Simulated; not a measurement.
**Run report: Pt₃B₂, geometry relaxation (part 1 of 2)**

- system: Pt₃B₂ (5 atoms in the cell)
- method: DFT r2SCAN, scalar-relativistic, plane waves, PAW, no spin polarisation

The structure derives from a Materials Project entry.

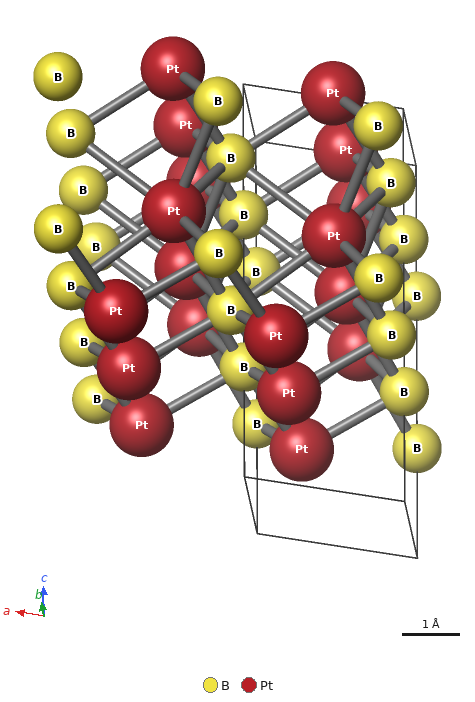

**Figure 1.** The input geometry (ball-and-stick view of the reduced cell, repeated 2 × 3 × 1, seen at an oblique angle).

## Results in brief

- outcome: converged
- space group (tolerance 0.01 Å): Cm (8) → P3m1 (156)
- electrons treated: 60
- free energy: −37924.1184 eV
- Fermi energy: 18.583 eV
- gap on the k-point mesh: none (metallic)
- pressure: −3.73 GPa
- final volume: 63.99 Å³
- largest force (length of the vector) at the end: 0.016 eV/Å
- final cell: a = 3.196 Å, b = 3.196 Å, c = 7.230 Å, α = 90.06°, β = 90.06°, γ = 60.04°
- hardware: 8 threads of Intel Xeon @ 2.50GHz (Skylake/Cascade Lake), 32 GiB of memory available, shared host
- wall time: 61 s (CPU time 7.6 min)
- peak memory: 0.77 GiB

## Notes

Spin–orbit coupling is left out, which matters for Pt.

## Input file
```yaml
crystal:
  lattice:
    - [2.7401789428, -1.5847419165, 0.0]
    - [2.7401789428, 1.5847419165, 0.0]
    - [-0.0327852248, 0.0, 7.3678926115]
  atoms:
    - { symbol: B, position: [0.000381, 0.000381, 0.667249] }
    - { symbol: B, position: [0.000354, 0.000354, 0.279666] }
    - { symbol: Pt, position: [0.332615, 0.332615, 0.138688] }
    - { symbol: Pt, position: [0.666818, 0.666818, 0.825667] }
    - { symbol: Pt, position: [0.668832, 0.668832, 0.463731] }
basis:
  ecutwfc: 500
  ecutrho_ratio: 4
kpoints:
  mp_grid: { grid: [10, 10, 4] }
hamiltonian:
  xc: r2scan
scf:
  occupations: { method: gaussian, width: 0.05 }
output:
  forces: true
  stress: true
  eigenvalues: true
relax:
  f_tol: 0.02
  max_steps: 40
  cell: { stress_tol: 0.2, fix: [volume] }
```

Launched with:
```bash
dft run input.yaml --threads 8 --pin off --max-ram 15360MiB --backend cpu --events-out ev --progress --plain --runs-dir out
```

## What the program printed
```
Engine: dft, x86_64-unknown-linux-gnu
Pseudopotentials: kind: paw
Pseudopotential: B, paw, valence charge 3, recommended cutoff 500 eV (meta_gga), B.paw
Pseudopotential: Pt, paw, valence charge 18, recommended cutoff 500 eV (meta_gga), Pt.paw
Functional definition: r2SCAN
  parameter k0 = 0.174
  parameter k1 = 0.065
  parameter a1 = 4.9479
  exchange = r2scan_x(k0 = k0, k1 = k1, a1 = a1)
  correlation = r2scan_c
Crystal: 5 atoms, lattice volume = 63.990 Å³
Basis set: ecut = 500 eV, 1627 PW (Γ), exchange–correlation on 96×96×216 points (64 copies of the dense FFT grid, shifted against one another)
Bands: 36, of which v1, the nominal top of the filled ones, is band 30 counted from 1 (29 counted from 0)
Symmetry: 2 space group operations
Space group: Cm (ITA 8), of the structure as read, at distance tolerance 4.0e-5 Å
k-points: 117 of 400 (time reversal used)
Non-local potential: B, projectors of the file, l = 0: 2, l = 1: 2, l = 2: 1
Non-local potential: Pt, projectors of the file, l = 0: 3, l = 1: 2, l = 2: 2, l = 3: 1
PAW form: soft (Blöchl's): semilocal exchange-correlation on the pseudo side does not see the compensation charge
PAW frozen core: B, regenerated for the run's functional (the file was generated under x = pbe(κ = 0.804, μ = 0.2195149727645171), c = pbe(β = 0.06672455060314922))
PAW frozen core: Pt, regenerated for the run's functional (the file was generated under x = pbe(κ = 0.804, μ = 0.2195149727645171), c = pbe(β = 0.06672455060314922))
PAW one-centre angular grid: B, 302 points (default); XC on 160 Gauss nodes
PAW one-centre angular grid: Pt, 590 points (default); XC on 160 Gauss nodes
Initial density: superposition of atomic densities (neutral atoms: chi_scale 0, normalization atom), corrected by the library's trained network
Initial wavefunctions: pseudopotential atomic-orbital guess
Functional: x = r2scan, c = r2scan; τ floored in thin density (d = 2e-4 eV/Å³)
SCF iter   1: F=—  HF=-37924.082047 eV  |F-HF|=—  |Δ(HF+E_count)|=         —  Δρ=1.88e-2  dr2=4.44e-1  dr2_τ=1.84e-1  ethr=1.77e-3  ⟨swp⟩=6.0  Hψ=16809  notcnv=0
preconditioner: auto → Resta (q_TF=auto, 2.699 Å⁻¹)  ε∞=12.0  [insulator: Δε(μ)=0.069 eV  Ē_g=8.412 eV  σ=0.050 eV  W_gap=0.66  n_scr=24 (ndim 8)  ℏωp=27.9 eV  f_vac=0.000  D(μ)=0.80/eV (n_scr^D=2)  ε∞_Penn≈12.0]
SCF iter   2: F=—  HF=-37924.088062 eV  |F-HF|=—  |Δ(HF+E_count)|=   6.02e-3  Δρ=6.64e-3  dr2=2.92e-2  dr2_τ=1.12e-2  ethr=7.40e-4  ⟨swp⟩=2.1  Hψ=5863  notcnv=0  defer=177
preconditioner: auto → Kerker (q_TF=auto, 2.699 Å⁻¹)  [metal: Δε(μ)=0.045 eV  Ē_g=8.357 eV  σ=0.050 eV  W_gap=0.47  n_scr=24 (ndim 8)  ℏωp=27.9 eV  f_vac=0.000  D(μ)=1.12/eV (n_scr^D=4)]
SCF iter   3: F=—  HF=-37924.091186 eV  |F-HF|=—  |Δ(HF+E_count)|=   3.12e-3  Δρ=3.30e-3  dr2=7.67e-3  dr2_τ=3.58e-4  ethr=4.87e-5  ⟨swp⟩=2.6  Hψ=5982  notcnv=0  defer=177
SCF iter   4: F=—  HF=-37924.091966 eV  |F-HF|=—  |Δ(HF+E_count)|=   7.81e-4  Δρ=8.38e-4  dr2=7.56e-4  dr2_τ=1.22e-4  ethr=1.28e-5  ⟨swp⟩=2.5  Hψ=6503  notcnv=0  defer=177
SCF iter   5: F=—  HF=-37924.092059 eV  |F-HF|=—  |Δ(HF+E_count)|=   9.25e-5  Δρ=3.45e-4  dr2=1.40e-4  dr2_τ=5.04e-6  ethr=1.26e-6  ⟨swp⟩=2.7  Hψ=6263  notcnv=0  defer=177
SCF iter   6: F=—  HF=-37924.092085 eV  |F-HF|=—  |Δ(HF+E_count)|=   2.67e-5  Δρ=8.37e-5  dr2=6.25e-6  dr2_τ=7.10e-7  ethr=2.33e-7  ⟨swp⟩=2.0  Hψ=5919  notcnv=0  defer=177
SCF iter   7: F=—  HF=-37924.092091 eV  |F-HF|=—  |Δ(HF+E_count)|=   5.92e-6  Δρ=3.86e-5  dr2=1.16e-6  dr2_τ=2.32e-7  ethr=1.04e-8  ⟨swp⟩=2.0  Hψ=6208  notcnv=0  defer=177
SCF iter   8: F=—  HF=-37924.092091 eV  |F-HF|=—  |Δ(HF+E_count)|=   1.84e-7  Δρ=1.17e-5  dr2=1.20e-7  dr2_τ=1.30e-8  ethr=1.93e-9  ⟨swp⟩=2.0  Hψ=6025  notcnv=0  defer=177
SCF iter   9: F=-37924.092092 eV  HF=-37924.092092 eV  |F-HF|=5.30e-9  |Δ(HF+E_count)|=   4.38e-8  Δρ=4.58e-6  dr2=1.87e-8  dr2_τ=2.18e-9  ethr=1.67e-10  ⟨swp⟩=9.0  Hψ=16058  notcnv=0
SCF 1 converged in 9 iterations: F = -37924.092092 eV  dr2 = 1.87e-8
  greatest PAW one-centre occupation: 1.000 electrons in one spin orbital (limit 2), on the Pt atom at site 4 (counted from 0), in its partial waves of l = 0
relax step   1: F+E_penalty+E_count = -37924.09209151 eV  Δ(F+E_penalty+E_count) = +0.000e0 eV  max|allowed force component| = 4.670e-1 eV/Å  Δτ_max = 0.0000 Å  P = -5.533 GPa  Ω = 63.990 Å³  fix = [volume]  reactions: volume -5.533 GPa  (9 SCF iters, dr2 threshold 1.00e-7 eV, accepted)
Initial density: handed on by an earlier stage of this run
Initial wavefunctions: those handed on with the density
iter 1 solved again at ethr=2.72e-5 eV; its pass at ethr=3.10e-3 eV (dr2=1.63e-2 eV) is discarded
SCF iter   1: F=—  HF=-37923.996580 eV  |F-HF|=—  |Δ(HF+E_count)|=         —  Δρ=4.28e-3  dr2=1.64e-2  dr2_τ=2.78e-1  ethr=2.72e-5  ⟨swp⟩=2.0  Hψ=20169  notcnv=0
preconditioner: auto → Kerker (q_TF=auto, 2.699 Å⁻¹)  [metal: Δε(μ)=0.005 eV  Ē_g=8.397 eV  σ=0.050 eV  W_gap=0.06  n_scr=24 (ndim 8)  ℏωp=27.9 eV  f_vac=0.000  D(μ)=1.57/eV (n_scr^D=4)]
SCF iter   2: F=—  HF=-37924.108746 eV  |F-HF|=—  |Δ(HF+E_count)|=   1.12e-1  Δρ=2.53e-3  dr2=1.85e-3  dr2_τ=2.72e-4  ethr=2.72e-5  ⟨swp⟩=2.0  Hψ=8020  notcnv=0
SCF iter   3: F=—  HF=-37924.109297 eV  |F-HF|=—  |Δ(HF+E_count)|=   5.51e-4  Δρ=9.70e-4  dr2=3.83e-4  dr2_τ=6.04e-5  ethr=3.09e-6  ⟨swp⟩=2.4  Hψ=7352  notcnv=0
SCF iter   4: F=—  HF=-37924.109390 eV  |F-HF|=—  |Δ(HF+E_count)|=   9.22e-5  Δρ=2.09e-4  dr2=5.03e-5  dr2_τ=8.06e-6  ethr=6.39e-7  ⟨swp⟩=2.2  Hψ=7023  notcnv=0
SCF iter   5: F=—  HF=-37924.109398 eV  |F-HF|=—  |Δ(HF+E_count)|=   8.21e-6  Δρ=1.03e-4  dr2=1.21e-5  dr2_τ=4.02e-7  ethr=8.38e-8  ⟨swp⟩=1.6  Hψ=5545  notcnv=0
SCF iter   6: F=—  HF=-37924.109399 eV  |F-HF|=—  |Δ(HF+E_count)|=   1.40e-6  Δρ=3.47e-5  dr2=1.93e-6  dr2_τ=9.77e-8  ethr=2.02e-8  ⟨swp⟩=2.4  Hψ=6114  notcnv=0
SCF iter   7: F=-37924.109399 eV  HF=-37924.109399 eV  |F-HF|=2.88e-7  |Δ(HF+E_count)|=   7.18e-8  Δρ=1.77e-5  dr2=4.63e-7  dr2_τ=2.86e-8  ethr=8.33e-10  ⟨swp⟩=4.0  Hψ=13829  notcnv=0
SCF 2 converged in 7 iterations: F = -37924.109399 eV  dr2 = 4.63e-7
relax step   2: F+E_penalty+E_count = -37924.10939897 eV  Δ(F+E_penalty+E_count) = -1.731e-2 eV  max|allowed force component| = 3.662e-1 eV/Å  Δτ_max = 0.0249 Å  P = -3.761 GPa  Ω = 63.990 Å³  energy of the carried Pulay correction = +1.603e-17 eV  fix = [volume]  reactions: volume -3.761 GPa  (7 SCF iters, dr2 threshold 5.00e-7 eV, accepted)
Basis set: ecut = 500 eV, 1629 PW (Γ), exchange–correlation on 96×96×216 points (64 copies of the dense FFT grid, shifted against one another)
iter 1 solved again at ethr=4.90e-6 eV; its pass at ethr=3.10e-3 eV (dr2=2.94e-3 eV) is discarded
SCF iter   1: F=—  HF=-37924.083287 eV  |F-HF|=—  |Δ(HF+E_count)|=         —  Δρ=2.06e-3  dr2=2.82e-3  dr2_τ=8.46e-2  ethr=4.90e-6  ⟨swp⟩=2.0  Hψ=16156  notcnv=0
preconditioner: auto → Resta (q_TF=auto, 2.699 Å⁻¹)  ε∞=12.0  [insulator: Δε(μ)=0.068 eV  Ē_g=8.380 eV  σ=0.050 eV  W_gap=0.54  n_scr=24 (ndim 8)  ℏωp=27.9 eV  f_vac=0.000  D(μ)=1.46/eV (n_scr^D=4)  ε∞_Penn≈12.0]
SCF iter   2: F=—  HF=-37924.116296 eV  |F-HF|=—  |Δ(HF+E_count)|=   3.30e-2  Δρ=1.37e-3  dr2=7.12e-4  dr2_τ=4.13e-5  ethr=4.70e-6  ⟨swp⟩=2.0  Hψ=7876  notcnv=0
SCF iter   3: F=—  HF=-37924.116249 eV  |F-HF|=—  |Δ(HF+E_count)|=   4.72e-5  Δρ=5.14e-4  dr2=1.15e-4  dr2_τ=1.77e-5  ethr=1.19e-6  ⟨swp⟩=2.4  Hψ=5987  notcnv=0
SCF iter   4: F=—  HF=-37924.116266 eV  |F-HF|=—  |Δ(HF+E_count)|=   1.73e-5  Δρ=1.48e-4  dr2=1.93e-5  dr2_τ=4.50e-6  ethr=1.91e-7  ⟨swp⟩=2.0  Hψ=6048  notcnv=0
SCF iter   5: F=—  HF=-37924.116265 eV  |F-HF|=—  |Δ(HF+E_count)|=   1.15e-6  Δρ=4.38e-5  dr2=1.43e-6  dr2_τ=2.15e-7  ethr=3.22e-8  ⟨swp⟩=2.2  Hψ=6327  notcnv=0
SCF iter   6: F=-37924.116265 eV  HF=-37924.116265 eV  |F-HF|=1.25e-7  |Δ(HF+E_count)|=   3.56e-7  Δρ=2.04e-5  dr2=3.69e-7  dr2_τ=4.49e-8  ethr=8.33e-10  ⟨swp⟩=5.1  Hψ=16247  notcnv=0
SCF 3 converged in 6 iterations: F = -37924.116265 eV  dr2 = 3.69e-7
relax step   3: F+E_penalty+E_count = -37924.11626504 eV  Δ(F+E_penalty+E_count) = -6.866e-3 eV  max|allowed force component| = 1.170e-1 eV/Å  Δτ_max = 0.0172 Å  P = -4.121 GPa  Ω = 63.990 Å³  energy of the carried Pulay correction = -1.202e-17 eV  fix = [volume]  reactions: volume -4.121 GPa  (6 SCF iters, dr2 threshold 5.00e-7 eV, accepted)
iter 1 solved again at ethr=1.23e-6 eV; its pass at ethr=3.10e-3 eV (dr2=7.37e-4 eV) is discarded
SCF iter   1: F=—  HF=-37924.114565 eV  |F-HF|=—  |Δ(HF+E_count)|=         —  Δρ=9.29e-4  dr2=7.15e-4  dr2_τ=8.73e-3  ethr=1.23e-6  ⟨swp⟩=2.2  Hψ=15658  notcnv=0
preconditioner: auto → Kerker (q_TF=auto, 2.699 Å⁻¹)  [metal: Δε(μ)=0.008 eV  Ē_g=8.389 eV  σ=0.050 eV  W_gap=0.08  n_scr=24 (ndim 8)  ℏωp=27.9 eV  f_vac=0.000  D(μ)=1.42/eV (n_scr^D=4)]
SCF iter   2: F=—  HF=-37924.117574 eV  |F-HF|=—  |Δ(HF+E_count)|=   3.01e-3  Δρ=4.87e-4  dr2=1.18e-4  dr2_τ=1.41e-5  ethr=1.19e-6  ⟨swp⟩=2.0  Hψ=7726  notcnv=0
SCF iter   3: F=—  HF=-37924.117576 eV  |F-HF|=—  |Δ(HF+E_count)|=   1.67e-6  Δρ=1.88e-4  dr2=2.25e-5  dr2_τ=2.15e-6  ethr=1.96e-7  ⟨swp⟩=1.0  Hψ=4215  notcnv=0
SCF iter   4: F=—  HF=-37924.117574 eV  |F-HF|=—  |Δ(HF+E_count)|=   1.87e-6  Δρ=4.00e-5  dr2=1.06e-6  dr2_τ=1.45e-7  ethr=3.75e-8  ⟨swp⟩=2.0  Hψ=6045  notcnv=0
SCF iter   5: F=-37924.117574 eV  HF=-37924.117574 eV  |F-HF|=5.98e-8  |Δ(HF+E_count)|=   1.52e-7  Δρ=1.72e-5  dr2=2.36e-7  dr2_τ=3.68e-8  ethr=8.33e-10  ⟨swp⟩=5.1  Hψ=16492  notcnv=0
SCF 4 converged in 5 iterations: F = -37924.117574 eV  dr2 = 2.36e-7
  greatest PAW one-centre occupation: 1.000 electrons in one spin orbital (limit 2), on the Pt atom at site 3 (counted from 0), in its partial waves of l = 0
relax step   4: F+E_penalty+E_count = -37924.11757405 eV  Δ(F+E_penalty+E_count) = -1.309e-3 eV  max|allowed force component| = 6.363e-2 eV/Å  Δτ_max = 0.0091 Å  P = -3.934 GPa  Ω = 63.990 Å³  energy of the carried Pulay correction = -1.603e-17 eV  fix = [volume]  reactions: volume -3.934 GPa  (5 SCF iters, dr2 threshold 5.00e-7 eV, accepted)
iter 1 solved again at ethr=3.96e-6 eV; its pass at ethr=3.10e-3 eV (dr2=2.38e-3 eV) is discarded
SCF iter   1: F=—  HF=-37924.109655 eV  |F-HF|=—  |Δ(HF+E_count)|=         —  Δρ=1.78e-3  dr2=2.35e-3  dr2_τ=2.64e-2  ethr=3.96e-6  ⟨swp⟩=1.9  Hψ=15465  notcnv=0
preconditioner: auto → Resta (q_TF=auto, 2.699 Å⁻¹)  ε∞=12.0  [insulator: Δε(μ)=0.057 eV  Ē_g=8.400 eV  σ=0.050 eV  W_gap=0.50  n_scr=24 (ndim 8)  ℏωp=27.9 eV  f_vac=0.000  D(μ)=1.36/eV (n_scr^D=4)  ε∞_Penn≈12.0]
SCF iter   2: F=—  HF=-37924.118348 eV  |F-HF|=—  |Δ(HF+E_count)|=   8.69e-3  Δρ=8.60e-4  dr2=2.78e-4  dr2_τ=7.55e-5  ethr=3.91e-6  ⟨swp⟩=2.0  Hψ=7374  notcnv=0
SCF iter   3: F=—  HF=-37924.118359 eV  |F-HF|=—  |Δ(HF+E_count)|=   1.08e-5  Δρ=4.51e-4  dr2=7.99e-5  dr2_τ=4.85e-6  ethr=4.63e-7  ⟨swp⟩=1.0  Hψ=4212  notcnv=0
SCF iter   4: F=—  HF=-37924.118366 eV  |F-HF|=—  |Δ(HF+E_count)|=   7.21e-6  Δρ=5.10e-5  dr2=1.37e-6  dr2_τ=1.80e-7  ethr=1.33e-7  ⟨swp⟩=2.1  Hψ=6387  notcnv=0
SCF iter   5: F=-37924.118367 eV  HF=-37924.118367 eV  |F-HF|=3.28e-8  |Δ(HF+E_count)|=   2.71e-7  Δρ=1.79e-5  dr2=2.32e-7  dr2_τ=3.54e-8  ethr=4.22e-10  ⟨swp⟩=5.7  Hψ=17536  notcnv=0
SCF 5 converged in 5 iterations: F = -37924.118367 eV  dr2 = 2.32e-7
relax step   5: F+E_penalty+E_count = -37924.11836656 eV  Δ(F+E_penalty+E_count) = -7.925e-4 eV  max|allowed force component| = 1.573e-2 eV/Å  Δτ_max = 0.0132 Å  P = -3.728 GPa  Ω = 63.990 Å³  energy of the carried Pulay correction = -1.603e-17 eV  fix = [volume]  reactions: volume -3.728 GPa  (5 SCF iters, dr2 threshold 2.53e-7 eV, accepted)
Initial wavefunctions: pseudopotential atomic-orbital guess (no wavefunctions were taken with the density)
iter 1 solved again at ethr=7.46e-8 eV; its pass at ethr=3.10e-3 eV (dr2=4.48e-5 eV) is discarded
```
